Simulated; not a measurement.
# The cluster Na₂O+ (doublet): single points with varied inputs

Aim: run the cluster Na₂O+ (doublet) under a spread of inputs, and see what each costs and gives.

Program: an electronic-structure code, Gaussian basis. Level of theory: the settings change from run to run. These are calculated values, not measurements.

### Step 1. The geometry

The structure was relaxed beforehand with PBE0-D4 in a triple-zeta def2 set.

3 atoms, charge 1, spin multiplicity 2.

Atoms are counted from 1 here; the program's logs count them from 0.

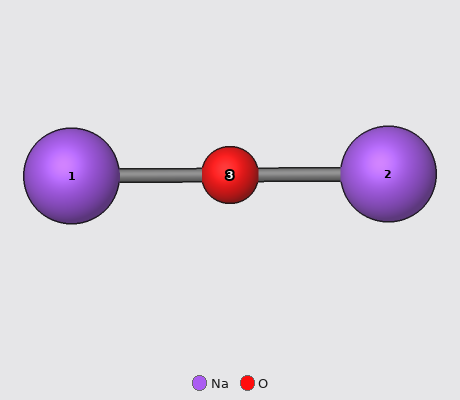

The geometry (sodium purple, oxygen red); atoms are numbered from 1 in the order of the file.

### Step 2. wB97X/cc-pVTZ

Set apart from the defaults: atoms shaken by 0.15 Å.

Input file in.yaml:

```yaml
crystal:
  periodic: [false, false, false]
  atoms:
    - {symbol: Na, position_ang: [0.158579, 1.685256, -1.449318]}
    - {symbol: Na, position_ang: [-0.271527, -1.699821, 1.635315]}
    - {symbol: O, position_ang: [0.020716, 0.060693, -0.116023]}
basis:
  gaussian: {orbitals: cc-pVTZ}
total_charge: 1
magnetization: {spin_polarized: true, initial_magnetization: 1}
hamiltonian: {xc: {name: wB97X}}
scf: {omitted_lower_state_checks: [starts]}
output: {forces: true}
```

The run is started by

```sh
$ dft run in.yaml --threads 4 --pin off --events-out ev --progress --plain --max-ram 3916MiB
```

Log (excerpt; [...] marks lines left out):

```text
Functional definition: wB97X
  name "wB97X"
  cite "Chai & Head-Gordon, J. Chem. Phys. 128, 084106 (2008) doi:10.1063/1.2834918"
  cite "Becke, J. Chem. Phys. 107, 8554 (1997) doi:10.1063/1.475007"
[...]
  # The coefficients of nought are those of the uniform gas.
[...]
      + exact_x_lr(omega)
[...]
      + integral(e_c_pw_opposite_spin*poly(b97_u_opposite, 1, cos1, cos2, cos3, cos4))
[...]
695 factors; their error is unknown
219 factors; integrals over basis functions are off by at most 5.7e-4 eV
[...]
mean field -10874.10441181 eV, -399.6159664013 hartree, gradient 4.8e-10 eV, S^2 0.754379; 0 other end points of the search recorded, 0 dependent functions left out
[...]
reference -10874.10437327 eV, -399.6159649850 hartree; 15, 14 occupied and 83, 84 virtual orbitals, 695 factors
Total energy: -10874.10437327 eV, -399.6159649850 hartree
Atom 0 at     0.158579     1.685256    -1.449318 Å, force     0.023613     0.142177    -0.141462 eV/Å
Atom 1 at    -0.271527    -1.699821     1.635315 Å, force     0.118082     0.647148    -0.666638 eV/Å
Atom 2 at     0.020716     0.060693    -0.116023 Å, force    -0.141695    -0.789326     0.808099 eV/Å
Dipole moment:    -0.082588    -0.091243     0.235463 e Å
Checks for a lower state left out: starts
```

Run time: 20 s. Hardware: 4 threads of Arm Neoverse V1, shared host.

Largest force 1.138 eV/Å, ⟨S²⟩ 0.754.

### Step 3. PBE0/aug-pcseg-2

Options: a point charge of 2.00 e beside it, D4 dispersion.

Input file in.yaml:

```yaml
crystal:
  periodic: [false, false, false]
  atoms:
    - {symbol: Na, position_ang: [0.386406, 1.557696, -1.393152]}
    - {symbol: Na, position_ang: [-0.386396, -1.557688, 1.393184]}
    - {symbol: O, position_ang: [-0.000010, -0.000008, -0.000022]}
basis:
  gaussian: {orbitals: aug-pcseg-2, point_charges: [{charge: 2.00, position_ang: [5.005, -0.441, 0.528]}]}
total_charge: 1
magnetization: {spin_polarized: true, initial_magnetization: 1}
hamiltonian: {xc: {name: PBE0}, dispersion: d4}
scf: {omitted_lower_state_checks: [starts]}
output: {forces: true}
```

The command is unchanged.

Log (excerpt; [...] marks lines left out):

```text
Functional definition: PBE0
  name "PBE0"
  cite "Adamo & Barone, J. Chem. Phys. 110, 6158 (1999) doi:10.1063/1.478522"
  cite "Perdew, Burke & Ernzerhof, Phys. Rev. Lett. 77, 3865 (1996) doi:10.1103/PhysRevLett.77.3865"
  parent pbe
[...]
713 factors; their error is unknown
[...]
mean field -10862.83395538 eV, -399.2017847670 hartree, gradient 1.3e-6 eV, S^2 0.756101; 0 other end points of the search recorded, 0 dependent functions left out
[...]
reference -10862.83401151 eV, -399.2017868296 hartree; 15, 14 occupied and 87, 88 virtual orbitals, 713 factors
Total energy: -10862.85906812 eV, -399.2027076430 hartree
Atom 0 at     0.386406     1.557696    -1.393152 Å, force    -0.658963     0.411716    -0.388120 eV/Å
Atom 1 at    -0.386396    -1.557688     1.393184 Å, force    -0.748195    -0.268399     0.222237 eV/Å
Atom 2 at    -0.000010    -0.000008    -0.000022 Å, force     0.912944    -0.075033     0.091471 eV/Å
Dipole moment:    -0.233646     0.017768    -0.022060 e Å
Checks for a lower state left out: starts
```

Wall time 4.6 s (4 threads of Arm Neoverse V1, shared host).

Largest force 0.921 eV/Å, ⟨S²⟩ 0.756.

### Step 4. BHLYP/cc-pVDZ

This run has restricted open-shell orbitals, density fitting with def2-universal-jkfit, D3(BJ) dispersion.

Input file in.yaml:

```yaml
crystal:
  periodic: [false, false, false]
  atoms:
    - {symbol: Na, position_ang: [0.386406, 1.557696, -1.393152]}
    - {symbol: Na, position_ang: [-0.386396, -1.557688, 1.393184]}
    - {symbol: O, position_ang: [-0.000010, -0.000008, -0.000022]}
basis:
  gaussian: {orbitals: cc-pVDZ, fitting: {mean_field: def2-universal-jkfit}}
total_charge: 1
magnetization: {spin_polarized: false, initial_magnetization: 1}
hamiltonian: {xc: {name: BHLYP}, dispersion: d3bj}
scf: {omitted_lower_state_checks: [starts]}
```

Same command.

Log:

```text
Functional definition: BHLYP
  name "BHLYP"
  cite "Becke, J. Chem. Phys. 98, 1372 (1993) doi:10.1063/1.464304"
  cite "Becke, Phys. Rev. A 38, 3098 (1988) doi:10.1103/PhysRevA.38.3098"
  cite "Lee, Yang & Parr, Phys. Rev. B 37, 785 (1988) doi:10.1103/PhysRevB.37.785"
  parameter a = 0.5
  exchange = (1 - a)*b88_x + a*exact_x
  correlation = lyp_c
these checks for a lower state are left out or cut short: starts
301 factors; integrals over basis functions are off by at most 1.8e-1 eV
mean field evaluation 1: about -10862.2327 eV, gradient 7.1e1 eV
mean field evaluation 2: about -10862.2329 eV, gradient 7.1e1 eV
mean field evaluation 4: about -10871.7939 eV, gradient 2.3e1 eV
mean field evaluation 8: about -10873.1427 eV, gradient 1.2e-1 eV
mean field evaluation 16: about -10873.1428 eV, gradient 2.0e-6 eV
mean field -10873.14282212 eV, -399.5806286320 hartree, gradient 3.1e-6 eV, S^2 0.750000; 0 other end points of the search recorded, 0 dependent functions left out
reference -10873.14298906 eV, -399.5806347668 hartree; 15, 14 occupied and 35, 36 virtual orbitals, 301 factors
Total energy: -10873.20425764 eV, -399.5828863458 hartree
Checks for a lower state left out: starts
```

Run time: 2.9 s. Hardware: 4 threads of Arm Neoverse V1, shared host.

### Step 5. wB97X/cc-pVDZ

Set apart from the defaults: atoms shaken by 0.03 Å.

Input file in.yaml:

```yaml
crystal:
  periodic: [false, false, false]
  atoms:
    - {symbol: Na, position_ang: [0.390115, 1.508673, -1.409474]}
    - {symbol: Na, position_ang: [-0.401793, -1.593348, 1.395787]}
    - {symbol: O, position_ang: [0.009480, 0.051960, 0.043001]}
basis:
  gaussian: {orbitals: cc-pVDZ}
total_charge: 1
magnetization: {spin_polarized: true, initial_magnetization: 1}
hamiltonian: {xc: {name: wB97X}}
scf: {omitted_lower_state_checks: [starts]}
output: {forces: true}
```

Launched as before.

Log (excerpt; [...] marks lines left out):

```text
Functional definition: wB97X
  name "wB97X"
  cite "Chai & Head-Gordon, J. Chem. Phys. 128, 084106 (2008) doi:10.1063/1.2834918"
  cite "Becke, J. Chem. Phys. 107, 8554 (1997) doi:10.1063/1.475007"
[...]
  # The coefficients of nought are those of the uniform gas.
[...]
      + exact_x_lr(omega)
[...]
      + integral(e_c_pw_opposite_spin*poly(b97_u_opposite, 1, cos1, cos2, cos3, cos4))
[...]
467 factors; integrals over basis functions are off by at most 4.9e-4 eV
207 factors; integrals over basis functions are off by at most 3.7e-5 eV
[...]
mean field -10873.50032454 eV, -399.5937666036 hartree, gradient 6.2e-11 eV, S^2 0.753551; 0 other end points of the search recorded, 0 dependent functions left out
[...]
reference -10873.50028077 eV, -399.5937649951 hartree; 15, 14 occupied and 35, 36 virtual orbitals, 467 factors
Total energy: -10873.50028077 eV, -399.5937649951 hartree
Atom 0 at     0.390115     1.508673    -1.409474 Å, force     0.047920     0.192756    -0.154431 eV/Å
Atom 1 at    -0.401793    -1.593348     1.395787 Å, force     0.039445     0.166466    -0.103435 eV/Å
Atom 2 at     0.009480     0.051960     0.043001 Å, force    -0.087365    -0.359222     0.257866 eV/Å
Dipole moment:    -0.016087    -0.098221    -0.049909 e Å
Checks for a lower state left out: starts
```

It took 13 s on 4 threads of Arm Neoverse V1, shared host.

Largest force 0.451 eV/Å, ⟨S²⟩ 0.754.

### Step 6. All runs side by side

| level | charge | multiplicity | geometry | functions | energy (eV) | time |
| --- | --- | --- | --- | --- | --- | --- |
| wB97X/cc-pVTZ | 1 | 2 | shaken | 98 | -10874.104 | 20 s |
| PBE0/aug-pcseg-2 | 1 | 2 | relaxed, point charge | 102 | -10862.859 | 4.6 s |
| BHLYP/cc-pVDZ | 1 | 2 | relaxed | 50 | -10873.204 | 2.9 s |
| wB97X/cc-pVDZ | 1 | 2 | shaken | 50 | -10873.500 | 13 s |

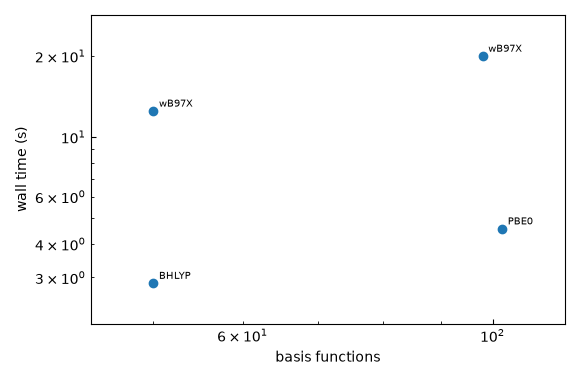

Wall time against the number of basis functions (shared host).

### Step 7. What came out

| quantity | value |
| --- | --- |
| runs | 4 |
| quickest | BHLYP/cc-pVDZ, 2.9 s |
| slowest | wB97X/cc-pVTZ, 20 s |

What this shows: The runs differ in state or geometry as well as level, so their energies can't be set against each other. Run time spans a factor of 7, from BHLYP/cc-pVDZ to wB97X/cc-pVTZ. The jobs differ in tasks and options as well as level.
